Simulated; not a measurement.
C2H8InN: single-point calculation

The run: single-point calculation of C2H8InN. Method and program: RKS PBE0-d4/def2-mTZVP.

The geometry comes from this level: PBE0-D4/def2-TZVP. Figures and captions count atoms from 1; the log counts them from 0 in places.

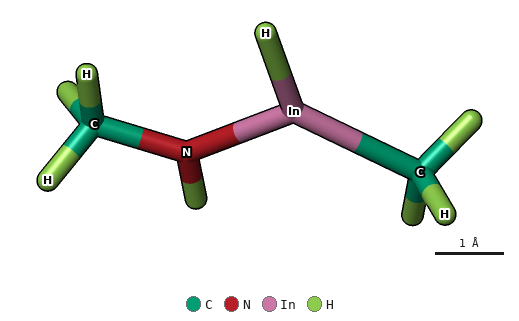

*The structure (stick view, seen at a tilt). Sticks mark near contacts.*

Bond lengths as drawn: C–H 1.09 to 1.10 Å, C–In 2.14 Å, C–N 1.44 Å, H–In 1.72 Å, H–N 1.01 Å and In–N 2.02 Å.

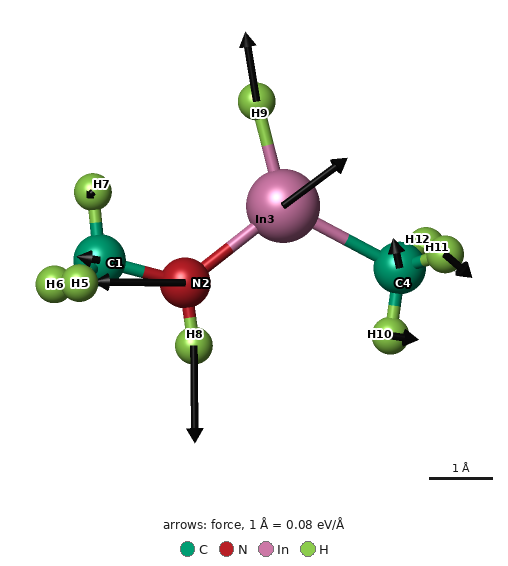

*Forces on the atoms as black arrows (ball-and-stick view, seen at a tilt; atoms are numbered from 1 in the order of the input); the smallest are left out.*

The largest act on H8 (0.12 eV/Å); N2 (0.12 eV/Å); In3 (0.10 eV/Å); H9 (0.09 eV/Å), among others. The geometry is not a stationary point of this energy.

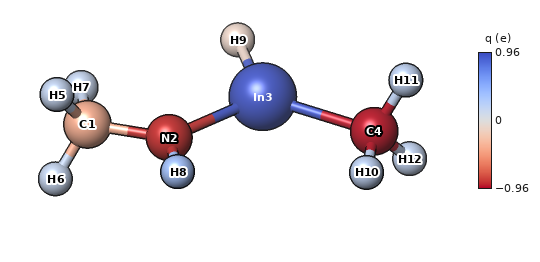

*Mulliken charges, as the colour of each atom (ball-and-stick view, seen at a tilt; atoms are numbered from 1 in the order of the input; Mulliken charges depend strongly on the basis).*

By element: C −0.92 to −0.37, N −0.86, In +0.92 and H −0.13 to +0.32 e.

The input and output of the run follow.

## The input
```yaml
crystal:
  periodic: [false, false, false]
  atoms:
    - {symbol: C, position_ang: [-0.665694, 2.217919, 0.207964]}
    - {symbol: N, position_ang: [-0.652786, 0.791358, -0.002931]}
    - {symbol: In, position_ang: [0.919637, -0.469397, 0.096875]}
    - {symbol: C, position_ang: [0.462391, -2.528715, -0.285483]}
    - {symbol: H, position_ang: [-1.308583, 2.518555, 1.046977]}
    - {symbol: H, position_ang: [-1.002917, 2.775623, -0.676791]}
    - {symbol: H, position_ang: [0.342889, 2.571111, 0.439470]}
    - {symbol: H, position_ang: [-1.566561, 0.425452, -0.221607]}
    - {symbol: H, position_ang: [2.393745, 0.324896, 0.480284]}
    - {symbol: H, position_ang: [-0.579103, -2.635993, -0.589349]}
    - {symbol: H, position_ang: [0.629635, -3.124068, 0.613654]}
    - {symbol: H, position_ang: [1.104249, -2.921944, -1.075064]}
basis:
  gaussian: {orbitals: def2-mTZVP}
hamiltonian: {xc: {name: PBE0}, dispersion: d4}
scf: {lower_state_search: light}
output: {forces: true}
```

Command:
```bash
dft run in.yaml --threads 4 --pin off --events-out ev --progress --plain --max-ram 10444MiB
```

## The program's output
```
Functional definition: PBE0
  name "PBE0"
  cite "Adamo & Barone, J. Chem. Phys. 110, 6158 (1999) doi:10.1063/1.478522"
  cite "Perdew, Burke & Ernzerhof, Phys. Rev. Lett. 77, 3865 (1996) doi:10.1103/PhysRevLett.77.3865"
  parent pbe
  parameter a = 0.25
  parameter kappa = 0.804
  parameter beta = 0.06672455060314922
  exchange = (1 - a)*pbe_x(kappa = kappa, mu = beta*pi^2/3) + a*exact_x
  correlation = pbe_c(beta = beta)
1233 factors; integrals over basis functions are off by at most 1.2e-3 eV
mean field evaluation 1: about -8849.3060 eV, gradient 8.3e1 eV
mean field evaluation 2: about -8808.0642 eV, gradient 1.4e2 eV
mean field evaluation 4: about -8863.9156 eV, gradient 9.8e0 eV
mean field evaluation 8: about -8864.3109 eV, gradient 6.9e-1 eV
mean field evaluation 16: about -8864.3120 eV, gradient 5.3e-5 eV
mean field -8864.31203534 eV, -325.7574588524 hartree, gradient 5.3e-5 eV, S^2 0.000000; 0 other end points of the search recorded, 0 dependent functions left out
the calculation of the forces begins
reference -8864.31208226 eV, -325.7574605764 hartree; 24, 24 occupied and 93, 93 virtual orbitals, 1233 factors
Total energy: -8864.48270753 eV, -325.7637309397 hartree
Atom 0 at    -0.665694     2.217919     0.207964 Å, force    -0.003021     0.030405     0.003785 eV/Å
Atom 1 at    -0.652786     0.791358    -0.002931 Å, force    -0.029310     0.116313     0.011736 eV/Å
Atom 2 at     0.919637    -0.469397     0.096875 Å, force     0.080320    -0.067516     0.003029 eV/Å
Atom 3 at     0.462391    -2.528715    -0.285483 Å, force     0.034073     0.017144     0.010473 eV/Å
Atom 4 at    -1.308583     2.518555     1.046977 Å, force    -0.000054     0.007068     0.003760 eV/Å
Atom 5 at    -1.002917     2.775623    -0.676791 Å, force     0.001340     0.008212    -0.001518 eV/Å
Atom 6 at     0.342889     2.571111     0.439470 Å, force    -0.009658     0.006204    -0.000654 eV/Å
Atom 7 at    -1.566561     0.425452    -0.221607 Å, force    -0.118513    -0.029762    -0.025812 eV/Å
Atom 8 at     2.393745     0.324896     0.480284 Å, force     0.080925     0.034725     0.020212 eV/Å
Atom 9 at    -0.579103    -2.635993    -0.589349 Å, force     0.004022    -0.037113    -0.002963 eV/Å
Atom 10 at     0.629635    -3.124068     0.613654 Å, force    -0.016766    -0.042040    -0.020808 eV/Å
Atom 11 at     1.104249    -2.921944    -1.075064 Å, force    -0.023358    -0.043640    -0.001241 eV/Å
Dipole moment:    -0.097081    -0.124557    -0.033790 e Å
```

## Summary

```tsv
quantity	value
outcome	converged
total energy	−8864.4827 eV
mean-field energy	−8864.3121 eV
dispersion energy	−0.1706 eV
SCF solution under orbital rotations	stable
largest force (length of the vector)	0.125 eV/Å
dipole moment	0.78 D
hardware	4 threads of Intel Xeon @ 2.90GHz, 15 GiB of memory available, shared host
wall time	3.5 s (CPU time 11 s)
peak memory	0.26 GiB
```
